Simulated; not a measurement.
**SrH2O2 (model structure) sheet: optical absorption**

Wanted: the polarisability per area and the absorbance of a SrH2O2 (model structure) sheet. The structure is a model built here, which may or may not match a known phase.

Calculated with an electronic-structure code; DFT, PBE, plane-wave PAW, default files, scalar-relativistic, independent-particle optical response without local fields.

## 1. The starting structure

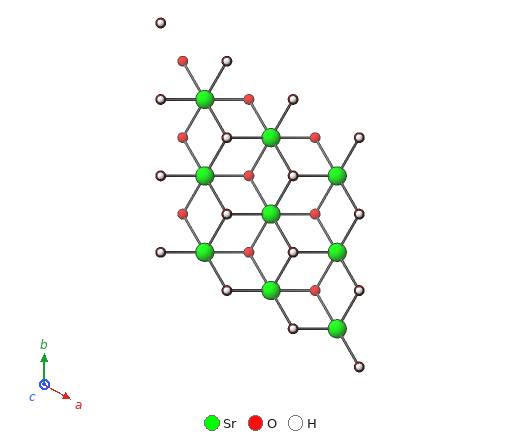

The cell as given, from above (strontium green, oxygen red, hydrogen white). 3×3×1 cells are drawn. Some periodic images of atoms are drawn too.

The cell holds 5 atoms: 1 Sr, 2 O and 2 H. Cell: a = 3.755 Å, b = 3.755 Å, c = 32.606 Å, α = 90.0°, β = 90.0°, γ = 120.0°. All Ca replaced by Sr in a single layer of CaH2O2. Vacuum lies along c. The height across the vacuum is the one that the program set for its solve, not the one typed.

## 2. Relaxation

Spectra hang on bond lengths, so the cell is first brought to its minimum.

This step: DFT, PBE, plane-wave PAW, default files, scalar-relativistic, relaxation.

input.yaml reads:

```yaml
crystal:
  lattice:
    - [3.75487, 0.0, 0.0]
    - [-1.877435, 3.2518128, 0.0]
    - [0.0, 0.0, 20.208727]
  atoms:
    - { symbol: Sr, position: [0.66666667, 0.33333333, 0.5] }
    - { symbol: O, position: [0.0, 0.0, 0.55951876] }
    - { symbol: O, position: [0.33333333, 0.66666667, 0.44048124] }
    - { symbol: H, position: [0.0, 0.0, 0.60894398] }
    - { symbol: H, position: [0.33333333, 0.66666667, 0.39105602] }
  periodic: [true, true, false]
kpoints:
  mp_grid: { grid: [8, 8, 1] }
scf:
  occupations: { method: fermi_dirac, width: 0.05 }
hamiltonian:
  xc: pbe
  pseudopotentials: { kind: paw }
output:
  forces: true
  stress: true
relax:
  f_tol: 0.02
  max_steps: 50
  cell: {}
```

Launch:

```console
dft run input.yaml --threads 4 --pin off --max-ram 8192MiB --backend cpu --events-out ev --progress --plain --runs-dir out
```

Numbers of over 12 decimals in the logs are rounded to 6 here.

Output:

```text
Warning: crystal.periodic: the lattice vector that does not repeat stood 0.000° off the slab's normal, 20.209 Å along it as the deck builds it. The run solves the slab on a vector along the normal, 32.606 Å long, with every atom where it was (on the deck's vector they left 15.81 Å outside them, and the widest stretch free of ions among them is 1.20 Å). A fractional position that the run reports is one of the run's ce [...]
crystal.periodic: the lattice vector that does not repeat stood 0.000° off the slab's normal, 20.209 Å along it as the deck builds it. The run solves the slab on a vector along the normal, 32.606 Å long, with every atom where it was (on the deck's vector they left 15.81 Å outside them, and the widest stretch free of ions among them is 1.20 Å). A fractional position that the run reports is one of the run's cell, which [...]
Engine: dft, x86_64-unknown-linux-gnu
Pseudopotentials: kind: paw
Pseudopotential: Sr, paw, valence charge 10, recommended cutoff 420 eV (normal), Sr.paw
Pseudopotential: O, paw, valence charge 6, recommended cutoff 420 eV (normal), O.paw
Pseudopotential: H, paw, valence charge 1, recommended cutoff 420 eV (normal), H.paw
Functional definition: PBE
  parameter kappa = 0.804
  parameter beta = 0.066725
  exchange = pbe_x(kappa = kappa, mu = beta*pi^2/3)
  correlation = pbe_c(beta = beta)
Crystal: 5 atoms, lattice volume = 398.129 Å³
Basis set: ecut = 420 eV, 7801 PW (Γ), exchange–correlation on 54×54×450 points (8 copies of the dense FFT grid, shifted against one another)
Bands: 17, of which v1, the nominal top of the filled ones, is band 12 counted from 1 (11 counted from 0)
Symmetry: 12 space group operations
Space group: P-3m1 (ITA 164), of the structure as read, at distance tolerance 7.4e-5 Å
k-points: 10 of 64
Non-local potential: Sr, projectors of the file, l = 0: 3, l = 1: 2, l = 2: 2
Non-local potential: O, projectors of the file, l = 0: 2, l = 1: 2, l = 2: 1
Non-local potential: H, projectors of the file, l = 0: 2, l = 1: 1
PAW form: soft (Blöchl's): semilocal exchange-correlation on the pseudo side does not see the compensation charge
PAW one-centre angular grid: Sr, 110 points (default); XC on 64 Gauss nodes
PAW one-centre angular grid: O, 110 points (default); XC on 64 Gauss nodes
PAW one-centre angular grid: H, 110 points (default); XC on 64 Gauss nodes
Initial density: superposition of atomic densities (neutral atoms: chi_scale 0, normalization atom), corrected by the library's trained network
Initial wavefunctions: pseudopotential atomic-orbital guess
Functional: x = pbe(κ = 0.804, μ = 0.219515), c = pbe(β = 0.066725)
SCF iter   1: F=—  HF=-4714.854970 eV  |F-HF|=—  |Δ(HF+E_count)|=         —  Δρ=1.23e-3  dr2=5.62e-3  ethr=1.77e-3  ⟨swp⟩=11.3  Hψ=1445  notcnv=0
preconditioner: auto → none  [insulator: Δε(μ)=3.630 eV  Ē_g=14.006 eV  σ=0.050 eV  W_gap=1.00  n_scr=16 (ndim 8)  ℏωp=8.7 eV  f_vac=0.805  D(μ)=0.00/eV (n_scr^D=0)  ε∞_Penn≈1.4]
SCF iter   2: F=—  HF=-4714.856166 eV  |F-HF|=—  |Δ(HF+E_count)|=   1.20e-3  Δρ=3.27e-4  dr2=7.53e-4  ethr=2.34e-5  ⟨swp⟩=3.7  Hψ=480  notcnv=0  defer=7
SCF iter   3: F=—  HF=-4714.856151 eV  |F-HF|=—  |Δ(HF+E_count)|=   1.46e-5  Δρ=2.28e-4  dr2=1.63e-4  ethr=3.14e-6  ⟨swp⟩=2.2  Hψ=248  notcnv=0  defer=7
SCF iter   4: F=—  HF=-4714.856221 eV  |F-HF|=—  |Δ(HF+E_count)|=   6.99e-5  Δρ=1.94e-4  dr2=1.22e-4  ethr=6.80e-7  ⟨swp⟩=3.0  Hψ=296  notcnv=0  defer=7
SCF iter   5: F=—  HF=-4714.856210 eV  |F-HF|=—  |Δ(HF+E_count)|=   1.06e-5  Δρ=3.91e-5  dr2=5.74e-6  ethr=5.07e-7  ⟨swp⟩=2.2  Hψ=241  notcnv=0  defer=8
SCF iter   6: F=—  HF=-4714.856215 eV  |F-HF|=—  |Δ(HF+E_count)|=   4.18e-6  Δρ=5.09e-6  dr2=9.30e-8  ethr=4.17e-10  ⟨swp⟩=6.1  Hψ=1037  notcnv=0
SCF iter   7: F=-4714.856215 eV  HF=-4714.856215 eV  |F-HF|=1.16e-8  |Δ(HF+E_count)|=   1.54e-7  Δρ=1.82e-6  dr2=1.49e-8  ethr=3.88e-10  ⟨swp⟩=3.4  Hψ=705  notcnv=0
SCF 1 converged in 7 iterations: F = -4714.856215 eV  dr2 = 1.49e-8
  greatest PAW one-centre occupation: 0.987 electrons in one spin orbital (limit 2), on the Sr atom at site 0 (counted from 0), in its partial waves of l = 0
relax step   1: F+E_penalty+E_count = -4714.85621472 eV  Δ(F+E_penalty+E_count) = +0.000e0 eV  max|allowed force component| = 1.688e0 eV/Å  Δτ_max = 0.0000 Å  P = +3.038 N/m  Ω = 398.129 Å³  fix = [c, alpha, beta]  reactions: c +0.000 N/m  (7 SCF iters, dr2 threshold 1.00e-7 eV, accepted)
Crystal: 5 atoms, lattice volume = 417.997 Å³
Basis set: ecut = 420 eV, 8077 PW (Γ), exchange–correlation on 54×54×450 points (8 copies of the dense FFT grid, shifted against one another)
Initial density: handed on by an earlier stage of this run
Initial wavefunctions: those handed on with the density
iter 1 solved again at ethr=6.94e-4 eV; its pass at ethr=3.10e-3 eV (dr2=1.66e-1 eV) is discarded
SCF iter   1: F=—  HF=-4714.995456 eV  |F-HF|=—  |Δ(HF+E_count)|=         —  Δρ=6.17e-3  dr2=1.57e-1  ethr=6.94e-4  ⟨swp⟩=1.3  Hψ=1135  notcnv=0
preconditioner: auto → none  [insulator: Δε(μ)=3.514 eV  Ē_g=13.811 eV  σ=0.050 eV  W_gap=1.00  n_scr=16 (ndim 8)  ℏωp=8.5 eV  f_vac=0.810  D(μ)=0.00/eV (n_scr^D=0)  ε∞_Penn≈1.4]
SCF iter   2: F=—  HF=-4714.943930 eV  |F-HF|=—  |Δ(HF+E_count)|=   5.15e-2  Δρ=2.37e-3  dr2=8.00e-3  ethr=6.52e-4  ⟨swp⟩=4.3  Hψ=443  notcnv=0  defer=3
SCF iter   3: F=—  HF=-4714.943590 eV  |F-HF|=—  |Δ(HF+E_count)|=   3.40e-4  Δρ=1.21e-3  dr2=2.55e-3  ethr=3.34e-5  ⟨swp⟩=2.7  Hψ=359  notcnv=0  defer=3
SCF iter   4: F=—  HF=-4714.943572 eV  |F-HF|=—  |Δ(HF+E_count)|=   1.87e-5  Δρ=6.28e-4  dr2=2.95e-4  ethr=1.06e-5  ⟨swp⟩=2.2  Hψ=249  notcnv=0  defer=3
SCF iter   5: F=—  HF=-4714.943762 eV  |F-HF|=—  |Δ(HF+E_count)|=   1.91e-4  Δρ=2.39e-4  dr2=4.40e-5  ethr=1.23e-6  ⟨swp⟩=2.3  Hψ=247  notcnv=0  defer=3
SCF iter   6: F=—  HF=-4714.943793 eV  |F-HF|=—  |Δ(HF+E_count)|=   3.10e-5  Δρ=4.58e-5  dr2=1.77e-6  ethr=1.83e-7  ⟨swp⟩=2.5  Hψ=242  notcnv=0  defer=3
SCF iter   7: F=-4714.943795 eV  HF=-4714.943795 eV  |F-HF|=2.14e-8  |Δ(HF+E_count)|=   1.38e-6  Δρ=4.66e-6  dr2=1.98e-8  ethr=2.08e-9  ⟨swp⟩=6.5  Hψ=755  notcnv=0
SCF 2 converged in 7 iterations: F = -4714.943795 eV  dr2 = 1.98e-8
relax step   2: F+E_penalty+E_count = -4714.94379464 eV  Δ(F+E_penalty+E_count) = -8.758e-2 eV  max|allowed force component| = 4.364e-1 eV/Å  Δτ_max = 0.0565 Å  P = +0.131 N/m  Ω = 417.997 Å³  energy of the carried Pulay correction = -1.039e-2 eV  fix = [c, alpha, beta]  reactions: c +0.000 N/m  (7 SCF iters, dr2 threshold 5.00e-7 eV, accepted)
Crystal: 5 atoms, lattice volume = 432.946 Å³
Basis set: ecut = 420 eV, 8593 PW (Γ), exchange–correlation on 54×54×450 points (8 copies of the dense FFT grid, shifted against one another)
iter 1 solved again at ethr=9.78e-4 eV; its pass at ethr=3.10e-3 eV (dr2=2.35e-1 eV) is discarded
SCF iter   1: F=—  HF=-4715.000861 eV  |F-HF|=—  |Δ(HF+E_count)|=         —  Δρ=1.07e-2  dr2=2.49e-1  ethr=9.78e-4  ⟨swp⟩=1.4  Hψ=1243  notcnv=0
eigensolver tolerance schedule calibrated: the retry pair's looser diagonalisation under-reported the residual by θ = 0.06 (0.11/decade); ethr = c·dr2/N_el runs at the constant in force after the calibration composes with the one it found (an armed cap, an earlier calibration), c = 7.8e-2
preconditioner: auto → none  [insulator: Δε(μ)=3.993 eV  Ē_g=14.201 eV  σ=0.050 eV  W_gap=1.00  n_scr=16 (ndim 8)  ℏωp=8.4 eV  f_vac=0.823  D(μ)=0.00/eV (n_scr^D=0)  ε∞_Penn≈1.3]
SCF iter   2: F=—  HF=-4714.951677 eV  |F-HF|=—  |Δ(HF+E_count)|=   4.92e-2  Δρ=4.46e-3  dr2=2.36e-2  ethr=8.14e-4  ⟨swp⟩=3.9  Hψ=369  notcnv=0  defer=1
SCF iter   3: F=—  HF=-4714.954394 eV  |F-HF|=—  |Δ(HF+E_count)|=   2.72e-3  Δρ=2.34e-3  dr2=8.71e-3  ethr=7.72e-5  ⟨swp⟩=3.2  Hψ=379  notcnv=0  defer=1
SCF iter   4: F=—  HF=-4714.954598 eV  |F-HF|=—  |Δ(HF+E_count)|=   2.04e-4  Δρ=9.81e-4  dr2=1.83e-3  ethr=2.85e-5  ⟨swp⟩=2.7  Hψ=328  notcnv=0  defer=1
SCF iter   5: F=—  HF=-4714.954445 eV  |F-HF|=—  |Δ(HF+E_count)|=   1.53e-4  Δρ=1.27e-4  dr2=2.51e-5  ethr=5.97e-6  ⟨swp⟩=2.3  Hψ=257  notcnv=0  defer=2
SCF iter   6: F=—  HF=-4714.954474 eV  |F-HF|=—  |Δ(HF+E_count)|=   2.96e-5  Δρ=1.89e-5  dr2=8.02e-7  ethr=8.22e-8  ⟨swp⟩=2.7  Hψ=325  notcnv=0  defer=2
SCF iter   7: F=-4714.954474 eV  HF=-4714.954474 eV  |F-HF|=2.38e-8  |Δ(HF+E_count)|=   5.32e-8  Δρ=3.28e-6  dr2=4.07e-8  ethr=1.64e-9  ⟨swp⟩=6.3  Hψ=734  notcnv=0
SCF 3 converged in 7 iterations: F = -4714.954474 eV  dr2 = 4.07e-8
relax step   3: F+E_penalty+E_count = -4714.95447426 eV  Δ(F+E_penalty+E_count) = -1.068e-2 eV  max|allowed force component| = 3.031e-1 eV/Å  Δτ_max = 0.1126 Å  P = -0.217 N/m  Ω = 432.946 Å³  energy of the carried Pulay correction = -1.788e-2 eV  fix = [c, alpha, beta]  reactions: c -0.000 N/m  (7 SCF iters, dr2 threshold 5.00e-7 eV, accepted)
[...]
relax step   4: F+E_penalty+E_count = -4714.96401769 eV  Δ(F+E_penalty+E_count) = -9.543e-3 eV  max|allowed force component| = 1.180e-2 eV/Å  Δτ_max = 0.0364 Å  P = -0.007 N/m  Ω = 427.192 Å³  energy of the carried Pulay correction = -1.503e-2 eV  fix = [c, alpha, beta]  reactions: c -0.000 N/m  (6 SCF iters, dr2 threshold 5.00e-7 eV, accepted)
[...]
relax step   5: F+E_penalty+E_count = -4714.98741328 eV  Δ(F+E_penalty+E_count) = -2.340e-2 eV  max|allowed force component| = 1.509e-2 eV/Å  Δτ_max = 0.0000 Å  P = +0.310 N/m  Ω = 427.192 Å³  fix = [c, alpha, beta]  reactions: c +0.000 N/m  stress off target by 3.10e-1 N/m on what of the cell is left free  SCF on the basis re-selected at this cell (its energy is not comparable with the rows above)  (7 SCF iters)
[...]
relax step   6: F+E_penalty+E_count = -4714.98689390 eV  Δ(F+E_penalty+E_count) = +5.194e-4 eV  max|allowed force component| = 2.707e-2 eV/Å  Δτ_max = 0.0072 Å  P = +0.092 N/m  Ω = 430.654 Å³  energy of the carried Pulay correction = -1.789e-3 eV  fix = [c, alpha, beta]  reactions: c +0.000 N/m  (5 SCF iters, dr2 threshold 1.16e-7 eV, accepted)
[...]
relax step   7: F+E_penalty+E_count = -4714.98632027 eV  Δ(F+E_penalty+E_count) = +5.736e-4 eV  max|allowed force component| = 8.429e-3 eV/Å  Δτ_max = 0.0017 Å  P = +0.004 N/m  Ω = 431.957 Å³  energy of the carried Pulay correction = -2.489e-3 eV  fix = [c, alpha, beta]  reactions: c +0.000 N/m  (5 SCF iters, dr2 threshold 4.58e-8 eV, accepted)
iter 1 solved again at ethr=1.32e-6 eV; its pass at ethr=3.10e-3 eV (dr2=3.16e-4 eV) is discarded
SCF iter   1: F=—  HF=-4714.987621 eV  |F-HF|=—  |Δ(HF+E_count)|=         —  Δρ=5.81e-5  dr2=1.08e-6  ethr=1.32e-6  ⟨swp⟩=4.9  Hψ=2097  notcnv=0
eigensolver tolerance schedule: the retry pair's looser diagonalisation over-reported the residual by 291.53 of it (diagonalisation noise at 0.14 of the residual, at the tolerance the schedule requests for it); recorded, not acted on — ethr = c·dr2/N_el stays at c = 1.0e-1
preconditioner: auto → none  [insulator: Δε(μ)=3.713 eV  Ē_g=13.978 eV  σ=0.050 eV  W_gap=1.00  n_scr=16 (ndim 8)  ℏωp=8.4 eV  f_vac=0.812  D(μ)=0.00/eV (n_scr^D=0)  ε∞_Penn≈1.4]
SCF iter   2: F=—  HF=-4714.988486 eV  |F-HF|=—  |Δ(HF+E_count)|=   8.65e-4  Δρ=2.85e-5  dr2=3.98e-7  ethr=4.50e-9  ⟨swp⟩=3.5  Hψ=397  notcnv=0
SCF iter   3: F=—  HF=-4714.988828 eV  |F-HF|=—  |Δ(HF+E_count)|=   3.42e-4  Δρ=1.34e-5  dr2=1.32e-7  ethr=1.66e-9  ⟨swp⟩=2.4  Hψ=311  notcnv=0  defer=1
SCF iter   4: F=—  HF=-4714.988972 eV  |F-HF|=—  |Δ(HF+E_count)|=   1.43e-4  Δρ=1.34e-6  dr2=1.42e-9  ethr=5.50e-10  ⟨swp⟩=2.1  Hψ=306  notcnv=0  defer=1
SCF iter   5: F=—  HF=-4714.988976 eV  |F-HF|=—  |Δ(HF+E_count)|=   4.83e-6  Δρ=2.64e-7  dr2=8.52e-11  ethr=5.92e-12  ⟨swp⟩=3.5  Hψ=349  notcnv=0  defer=1
SCF iter   6: F=-4714.988977 eV  HF=-4714.988977 eV  |F-HF|=3.53e-9  |Δ(HF+E_count)|=   2.87e-7  Δρ=3.79e-8  dr2=3.65e-12  ethr=1.00e-12  ⟨swp⟩=9.3  Hψ=1029  notcnv=0
SCF 8 converged in 6 iterations: F = -4714.988977 eV  dr2 = 3.65e-12
relax step   8: F+E_penalty+E_count = -4714.98897664 eV  Δ(F+E_penalty+E_count) = -2.656e-3 eV  max|allowed force component| = 7.862e-3 eV/Å  Δτ_max = 0.0000 Å  P = +0.017 N/m  Ω = 431.957 Å³  fix = [c, alpha, beta]  reactions: c +0.000 N/m  stress off target by 1.72e-2 N/m on what of the cell is left free  SCF on the basis re-selected at this cell (its energy is not comparable with the rows above)  (6 SCF iters)
basis re-selected at this cell: Δ(F+E_penalty+E_count) = -2.656e-3 eV, ΔP = +0.013 N/m vs the last step (what re-selecting the basis moved, of the pressure what is left beyond the Pulay correction that the steps carried, after the strain that the cell walked since its last selection, with what the two solves' SCF thresholds leave and, on support functions, any second-order correction that the steps lacked; it is no m [...]
SCF converged after 6 iterations
Free energy (F): -4714.988977 eV
Harris-Foulkes:  -4714.988977 eV  (|F-HF|=3.53e-9)
Internal energy: -4714.988977 eV  (E = F + TS)
E sigma→0 (E₀):  -4714.988977 eV
Fermi energy:    -3.098064 eV
--- Per-component energies (eV) ---
  E_band       = -353.197964
  E_kinetic    = 625.186446
  E_local      = -28552.856383  (includes V_loc(G=0)·N_el)
  E_nonlocal   = 301.963136
  E_hartree    = 13880.567510
  E_xc         = -339.827529
  E_vxc        = -374.571453  (∫ρ·V_xc dr)
  E_paw        = -3012.388513  (= ΣΔE_a)
  E_vpaw       = -114.057098  (= ΣTr[D̂ρ^β])
  E_aug_tail   = 0.002368  (compensation charges beyond the density's cutoff)
  E_ewald      = 12382.363989
  E_smearing   = -0.000000  (= −TS)
  E_closure    = 0.000000  (closes the sum)
  Σ components = -4714.988977   (vs F -4714.988977, Δ=0.00e0)
--- Forces (eV/Å), atoms counted from 1 ---
  atom   1  Sr     0.00000000     0.00000000     0.00000000
  atom   2  O      0.00000000     0.00000000    -0.00760642
  atom   3  O      0.00000000    -0.00000000     0.00760642
  atom   4  H     -0.00000000     0.00000000     0.00786208
  atom   5  H      0.00000000    -0.00000000    -0.00786208
  max |Σ_I F_I| component: 4.63e-18 eV/Å
--- 2D stress c σ (N/m, compression-positive) ---
        0.017183       0.000000      -0.000000
       -0.000000       0.017183       0.000000
       -0.000000       0.000000       0.000000
  P = ½ c Tr σ = 0.0172 N/m
--- Relaxed structure (6 steps of the walk, 6 accepted, 2 SCFs on fresh bases) ---
  F+E_penalty+E_count = -4714.98897664 eV   max|allowed force component| = 7.862e-3 eV/Å   (the final SCF, on the basis selected at the relaxed cell)
  cell:  # Å, volume = 431.9571 Å³
    - [3.911137, 0.0, 0]
    - [-1.955569, 3.387144, 0]
    - [0, 0, 32.606477]
  atoms:
    - { symbol: Sr, position: [0.666667, 0.333333, 0.309888] }
    - { symbol: O, position: [-6.476300973533495e-17, -3.700743411970604e-17, 0.346162] }
    - { symbol: O, position: [0.333333, 0.666667, 0.273614] }
    - { symbol: H, position: [-6.476300973533495e-17, -3.700743411970604e-17, 0.375837] }
    - { symbol: H, position: [0.333333, 0.666667, 0.243939] }
```

It took 13 s on 4 threads of Intel Xeon Platinum 8488C (Sapphire Rapids), shared host; peak memory 0.78 GiB.

With the open boundary the program solves in a cell lengthened to 32.6 Å along the normal; volumes below are of that cell.

Step by step:

```tsv
step	energy less that of the first step (eV)	largest force component (eV/Å)	volume (Å³)
1	0.0000	1.6883	398.13
2	-0.0876	0.4364	418.00
3	-0.0983	0.3031	432.95
4	-0.1078	0.0118	427.19
5*	-0.1312	0.0151	427.19
6	-0.1307	0.0271	430.65
7	-0.1301	0.0084	431.96
8*	-0.1328	0.0079	431.96
```

Relaxation steps marked * repeat the geometry before them on a plane-wave basis chosen anew for their cell, so energy and pressure can jump there.

Forces are held to the 12 operations that the run works with; a distortion that breaks them can't arise in this run.

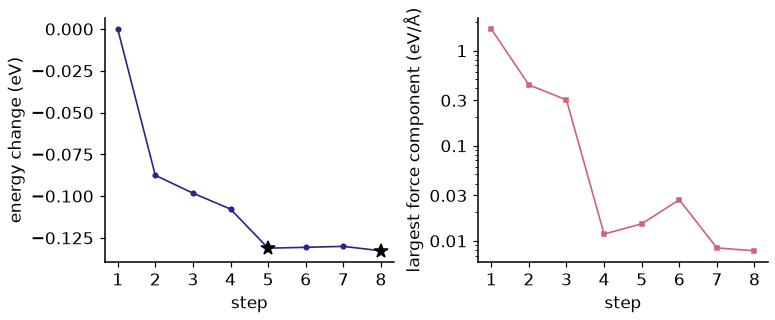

Energy and largest force along the relaxation. Stars mark steps on a basis chosen anew.

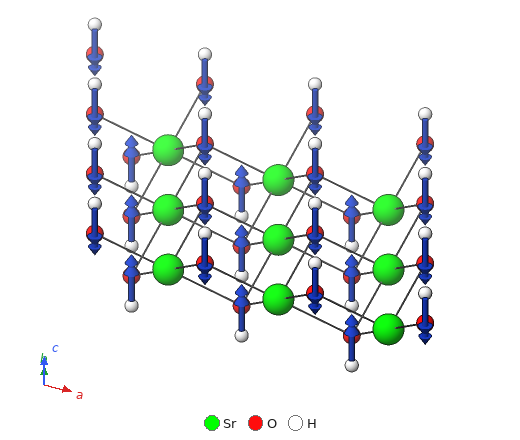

Displacements in the relaxation, exaggerated, measured against the changing cell; the longest in the cell stands for 0.05 Å. 3×3×1 cells are drawn. Some periodic images of atoms are drawn too.

```tsv
cell as run	before	after	change
a (Å)	3.755	3.911	+4.2 %
b (Å)	3.755	3.911	+4.2 %
```

The atoms that moved most (Å, along periodic axes as changes of fractional coordinates times the final cell, across vacuum about the mean position):

```tsv
atom	dx	dy	dz	length
H5	0.000	0.000	0.051	0.051
H4	0.000	0.000	-0.051	0.051
O3	0.000	0.000	0.020	0.020
O2	0.000	0.000	-0.020	0.020
```

The relaxed structure:

```cif
data_structure
_symmetry_space_group_name_H-M 'P 1'
_symmetry_Int_Tables_number 1
_cell_length_a 3.9111
_cell_length_b 3.9111
_cell_length_c 32.6065
_cell_angle_alpha 90.000
_cell_angle_beta 90.000
_cell_angle_gamma 120.000
_cell_volume 431.96
loop_
_atom_site_label
_atom_site_type_symbol
_atom_site_fract_x
_atom_site_fract_y
_atom_site_fract_z
_atom_site_occupancy
Sr1 Sr 0.66667 0.33333 0.30989 1
O2 O 0.00000 0.00000 0.34616 1
O3 O 0.33333 0.66667 0.27361 1
H4 H 0.00000 0.00000 0.37584 1
H5 H 0.33333 0.66667 0.24394 1
```

The relaxation ends with a largest force component of 0.0079 eV/Å.

(Part 1 of 2 ends here.)

[Logs are printed without paths, hosts, clocks, repeated set-up lines and the standing remarks that a program may print on its own settings, such as how far it seeks lower states.]

[Hosts, paths, dates, database ids (printed as entryN), source tags and the programs' standing remarks are cut or masked in the printed files.]
